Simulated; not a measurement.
# PH2+ (singlet): correlated methods under varied settings at distance P1–H3 = 1.538 Å

What do other methods and options give for PH2+ (singlet) at this geometry, and how long do they take?

Method: the settings change from run to run; program: unnamed code, Gaussian basis.

9 further runs of the same task are left out: 9 that didn't finish. Runs told in other sessions of the task aren't counted.

### Step 1. The geometry

The geometry derives from a PBE0/def2-TZVP stationary point (not a proven minimum). One bond is set to the value named and the two fragments are kept rigid.

3 atoms, charge 1, spin multiplicity 1.

Atoms are counted from 1 here; the program's logs count them from 0.

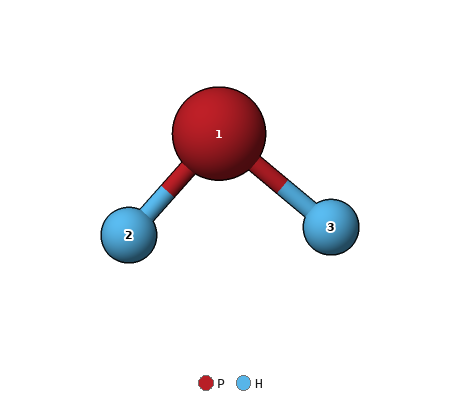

The structure; phosphorus red, hydrogen blue; atoms are numbered from 1 in the order of the file.

Geometry (Å):

```xyz
3

P     0.0000   -0.0631   -0.0024
H     0.0000    0.9323   -1.0279
H     0.0000    1.0080    1.1013
```

### Step 2. MP2 on RHF/6-31++G**

Input file in.yaml:

```yaml
crystal:
  periodic: [false, false, false]
  atoms:
    - {symbol: P, position_ang: [0.000000, -0.063140, -0.002386]}
    - {symbol: H, position_ang: [0.000000, 0.932255, -1.027942]}
    - {symbol: H, position_ang: [0.000000, 1.008038, 1.101254]}
basis:
  gaussian: {orbitals: "6-31++G**", fitting: {mean_field: def2-universal-jkfit}}
total_charge: 1
magnetization: {spin_polarized: false}
correlation: {method: mp2, electrons: all}
accuracy: high
```

Launch:

```bash
> dft run in.yaml --threads 1 --pin off --events-out ev --progress --plain --max-ram 2393MiB
```

Standard output:

```text
Functional definition: HF
  name "HF"
  cite "Fock, Z. Phys. 61, 126 (1930) doi:10.1007/BF01340294"
  parent pbe
  exchange = exact_x
  correlation = 0
164 factors; integrals over basis functions are off by at most 4.0e-1 eV
mean field evaluation 1: about -9292.5916 eV, gradient 6.9e0 eV
mean field evaluation 2: about -9292.8027 eV, gradient 1.8e0 eV
mean field evaluation 4: about -9292.8237 eV, gradient 2.8e-1 eV
mean field evaluation 8: about -9292.8243 eV, gradient 1.5e-8 eV
mean field -9292.82433479 eV, -341.5049954008 hartree, gradient 1.5e-8 eV, S^2 0.000000; 0 other end points of the search recorded, 0 dependent functions left out; unrestricted orbitals would lower it
reference -9292.82433479 eV, -341.5049954008 hartree; 8, 8 occupied and 27, 27 virtual orbitals, 164 factors
second order -2.86922196 eV of doubles, -0.00000000 eV of singles
Total energy: -9295.69355674 eV, -341.6104373629 hartree
```

Run time: 0.09 s. Hardware: 1 thread of Arm Neoverse V2, shared host.

### Step 3. BCCD(T) on UHF/STO-3G

Input file in.yaml:

```yaml
crystal:
  periodic: [false, false, false]
  atoms:
    - {symbol: P, position_ang: [0.000000, -0.063140, -0.002386]}
    - {symbol: H, position_ang: [0.000000, 0.932255, -1.027942]}
    - {symbol: H, position_ang: [0.000000, 1.008038, 1.101254]}
basis:
  gaussian: {orbitals: STO-3G}
total_charge: 1
magnetization: {spin_polarized: true, initial_magnetization: 0}
correlation: {method: bccd_t, electrons: valence, diis_vectors: 4}
```

The command is unchanged.

Standard output:

```text
Functional definition: HF
  name "HF"
  cite "Fock, Z. Phys. 61, 126 (1930) doi:10.1007/BF01340294"
  parent pbe
  exchange = exact_x
  correlation = 0
116 factors; integrals over basis functions are off by at most 1.4e-5 eV
mean field evaluation 1: about -9191.0537 eV, gradient 2.7e0 eV
mean field evaluation 2: about -9191.0571 eV, gradient 2.6e0 eV
mean field evaluation 4: about -9191.1346 eV, gradient 1.3e-1 eV
mean field evaluation 8: about -9191.1348 eV, gradient 1.8e-6 eV
mean field evaluation 16: about -9191.1948 eV, gradient 4.1e-6 eV
mean field evaluation 32: about -9191.1348 eV, gradient 3.1e-2 eV
mean field evaluation 64: about -9189.5287 eV, gradient 6.2e-2 eV
mean field evaluation 96: about -9189.5249 eV, gradient 2.6e-2 eV
mean field -9191.19478424 eV, -337.7701783052 hartree, gradient 4.1e-6 eV, S^2 0.288942; 6 other end points of the search recorded, 0 dependent functions left out
determinant -9191.19478424 eV, -337.7701783052 hartree, with singles and doubles -9192.78422646 eV, -337.8285892296 hartree
determinant -9189.52734382 eV, -337.7089009999 hartree, with singles and doubles -9191.31260008 eV, -337.7745079576 hartree
5 core orbitals not correlated: weight in the atoms' cores, before any rotation towards them, 1.000 or more for the frozen orbitals, at most 0.000 for the correlated occupied ones
reference -9191.19478424 eV, -337.7701783052 hartree; 3, 3 occupied and 3, 3 virtual orbitals, 116 factors
second order -0.92061320 eV of doubles, -0.00000000 eV of singles
cycle   1  -1.65404598 eV  change   -6.5e-2 eV  update   2.1e-2
cycle   2  -1.61885012 eV  change    3.5e-2 eV  update   1.2e-2
cycle   3  -1.60861350 eV  change    1.0e-2 eV  update   6.1e-3
cycle   4  -1.60932089 eV  change   -7.1e-4 eV  update   4.3e-3
cycle   5  -1.61176153 eV  change   -2.4e-3 eV  update   3.3e-3
cycle   6  -1.61385026 eV  change   -2.1e-3 eV  update   2.4e-3
cycle   7  -1.61371427 eV  change    1.4e-4 eV  update   9.6e-4
cycle   8  -1.61325867 eV  change    4.6e-4 eV  update   2.2e-4
cycle   9  -1.61316864 eV  change    9.0e-5 eV  update   7.0e-5
cycle  10  -1.61315672 eV  change    1.2e-5 eV  update   2.8e-5
cycle  11  -1.61315195 eV  change    4.8e-6 eV  update   1.7e-5
cycle  12  -1.61315035 eV  change    1.6e-6 eV  update   8.7e-6
cycle  13  -1.61314971 eV  change    6.4e-7 eV  update   4.9e-6
cycle  14  -1.61314834 eV  change    1.4e-6 eV  update   4.5e-6
cycle  15  -1.61314640 eV  change    1.9e-6 eV  update   3.5e-6
cycle  16  -1.61314606 eV  change    3.4e-7 eV  update   1.7e-6
perturbative correction -0.00268986 eV, -0.0000988505 hartree
Total energy: -9192.81062016 eV, -337.8295591799 hartree
```

Wall time 0.21 s (1 thread of Arm Neoverse V2, shared host).

From the report: ⟨S²⟩ of the determinant 0.289 (pure singlet: 0.00); correlation -1.6158 eV; largest double amplitude 0.11.

### Step 4. CASSCF(4,5)/6-31G*

Input file in.yaml:

```yaml
crystal:
  periodic: [false, false, false]
  atoms:
    - {symbol: P, position_ang: [0.000000, -0.063140, -0.002386]}
    - {symbol: H, position_ang: [0.000000, 0.932255, -1.027942]}
    - {symbol: H, position_ang: [0.000000, 1.008038, 1.101254]}
basis:
  gaussian: {orbitals: "6-31G*"}
total_charge: 1
correlation: {active_space: {window: {electrons: 4, orbitals: 5}}}
output: {forces: true}
```

The command is unchanged.

Standard output:

```text
Functional definition: HF
  name "HF"
  cite "Fock, Z. Phys. 61, 126 (1930) doi:10.1007/BF01340294"
  parent pbe
  exchange = exact_x
  correlation = 0
229 factors; integrals over basis functions are off by at most 7.2e-4 eV
mean field evaluation 1: about -9292.4688 eV, gradient 6.4e0 eV
mean field evaluation 2: about -9292.4706 eV, gradient 6.4e0 eV
mean field evaluation 4: about -9292.6541 eV, gradient 2.5e-1 eV
mean field evaluation 8: about -9292.6546 eV, gradient 2.6e-5 eV
mean field -9292.65456353 eV, -341.4987564223 hartree, gradient 6.8e-7 eV, S^2 0.000000; 0 other end points of the search recorded, 0 dependent functions left out
reference -9292.65456353 eV, -341.4987564223 hartree; 8, 8 occupied and 15, 15 virtual orbitals, 229 factors
state -9294.00178198 eV, -341.5482657871 hartree
the calculation of the forces begins
Total energy: -9294.00178198 eV, -341.5482657871 hartree
Atom 0 at     0.000000    -0.063140    -0.002386 Å, force     0.000000     1.882012     0.750160 eV/Å
Atom 1 at     0.000000     0.932255    -1.027942 Å, force    -0.000000    -0.582156     0.448437 eV/Å
Atom 2 at     0.000000     1.008038     1.101254 Å, force     0.000000    -1.299856    -1.198597 eV/Å
Dipole moment:    -0.000000     0.150194    -0.010363 e Å
```

It took 0.24 s on 1 thread of Arm Neoverse V2, shared host.

From the report: 100 determinants; active occupations 1.97, 1.92, 0.06, 0.04, 0.01.

### Step 5. CCSDTQ on RHF/STO-3G

Edit in.yaml of step 4 so:

```diff
@@ -7,5 +7,5 @@
 basis:
-  gaussian: {orbitals: "6-31G*"}
+  gaussian: {orbitals: STO-3G}
 total_charge: 1
-correlation: {active_space: {window: {electrons: 4, orbitals: 5}}}
-output: {forces: true}
+magnetization: {spin_polarized: false}
+correlation: {method: ccsdtq, electrons: valence}
```

The command is unchanged.

Standard output:

```text
Functional definition: HF
  name "HF"
  cite "Fock, Z. Phys. 61, 126 (1930) doi:10.1007/BF01340294"
  parent pbe
  exchange = exact_x
  correlation = 0
162 factors; integrals over basis functions are off by at most 2.3e-8 eV
mean field evaluation 1: about -9191.0565 eV, gradient 3.8e0 eV
mean field evaluation 2: about -9191.0573 eV, gradient 3.7e0 eV
mean field evaluation 4: about -9191.1346 eV, gradient 1.9e-1 eV
mean field evaluation 8: about -9191.1348 eV, gradient 3.3e-6 eV
mean field evaluation 16: about -9191.1348 eV, gradient 3.7e-5 eV
mean field -9191.13484712 eV, -337.7679756568 hartree, gradient 3.3e-6 eV, S^2 0.000000; 1 other end points of the search recorded, 0 dependent functions left out; unrestricted orbitals would lower it
5 core orbitals not correlated: weight in the atoms' cores, before any rotation towards them, 1.000 or more for the frozen orbitals, at most 0.000 for the correlated occupied ones
reference -9191.13484712 eV, -337.7679756568 hartree; 3, 3 occupied and 3, 3 virtual orbitals, 162 factors
second order -1.04269213 eV of doubles, -0.00000000 eV of singles
cycle   1  -1.41149538 eV  change   -3.7e-1 eV  update   6.0e-2
cycle   2  -1.67185570 eV  change   -2.6e-1 eV  update   2.8e-2
cycle   3  -1.67826452 eV  change   -6.4e-3 eV  update   5.9e-3
cycle   4  -1.68021436 eV  change   -1.9e-3 eV  update   2.2e-3
cycle   5  -1.67815891 eV  change    2.1e-3 eV  update   8.7e-4
cycle   6  -1.67932544 eV  change   -1.2e-3 eV  update   2.4e-4
cycle   7  -1.67940544 eV  change   -8.0e-5 eV  update   7.6e-5
cycle   8  -1.67929684 eV  change    1.1e-4 eV  update   2.5e-5
cycle   9  -1.67932248 eV  change   -2.6e-5 eV  update   8.9e-6
cycle  10  -1.67931967 eV  change    2.8e-6 eV  update   2.1e-6
cycle  11  -1.67931994 eV  change   -2.6e-7 eV  update   6.3e-7
Total energy: -9192.81416706 eV, -337.8296895262 hartree
```

Wall time 0.3 s (1 thread of Arm Neoverse V2, shared host).

From the report: correlation -1.6793 eV; T1 0.009; largest double amplitude 0.11.

### Step 6. CCSD on RHF/cc-pVDZ

Edit in.yaml of step 5 so:

```diff
@@ -7,5 +7,5 @@
 basis:
-  gaussian: {orbitals: STO-3G}
+  gaussian: {orbitals: cc-pVDZ}
 total_charge: 1
 magnetization: {spin_polarized: false}
-correlation: {method: ccsdtq, electrons: valence}
+correlation: {method: ccsd, electrons: all}
```

The command is unchanged.

Standard output:

```text
Functional definition: HF
  name "HF"
  cite "Fock, Z. Phys. 61, 126 (1930) doi:10.1007/BF01340294"
  parent pbe
  exchange = exact_x
  correlation = 0
279 factors; integrals over basis functions are off by at most 1.4e-3 eV
mean field evaluation 1: about -9293.1473 eV, gradient 6.5e0 eV
mean field evaluation 2: about -9293.1480 eV, gradient 6.5e0 eV
mean field evaluation 4: about -9293.3537 eV, gradient 2.6e-1 eV
mean field evaluation 8: about -9293.3540 eV, gradient 3.8e-5 eV
mean field -9293.35398504 eV, -341.5244596887 hartree, gradient 7.8e-7 eV, S^2 0.000000; 0 other end points of the search recorded, 0 dependent functions left out; unrestricted orbitals would lower it
mean field evaluation 16: about -9293.4206 eV, gradient 4.8e0 eV
reference -9293.35398504 eV, -341.5244596887 hartree; 8, 8 occupied and 20, 20 virtual orbitals, 279 factors
second order -2.85570812 eV of doubles, -0.00000000 eV of singles
cycle   1  -3.39453084 eV  change   -5.4e-1 eV  update   6.0e-2
cycle   2  -3.64379174 eV  change   -2.5e-1 eV  update   2.6e-2
cycle   3  -3.65550695 eV  change   -1.2e-2 eV  update   7.9e-3
cycle   4  -3.65839823 eV  change   -2.9e-3 eV  update   2.7e-3
cycle   5  -3.65785179 eV  change    5.5e-4 eV  update   1.0e-3
cycle   6  -3.65769096 eV  change    1.6e-4 eV  update   3.7e-4
cycle   7  -3.65787275 eV  change   -1.8e-4 eV  update   1.2e-4
cycle   8  -3.65782095 eV  change    5.2e-5 eV  update   2.9e-5
cycle   9  -3.65782234 eV  change   -1.4e-6 eV  update   7.7e-6
Total energy: -9297.01180738 eV, -341.6588821804 hartree
```

Wall time 0.18 s (1 thread of Arm Neoverse V2, shared host).

From the report: correlation -3.6578 eV; T1 0.008; largest double amplitude 0.09.

(Part 1 of 2 ends here.)
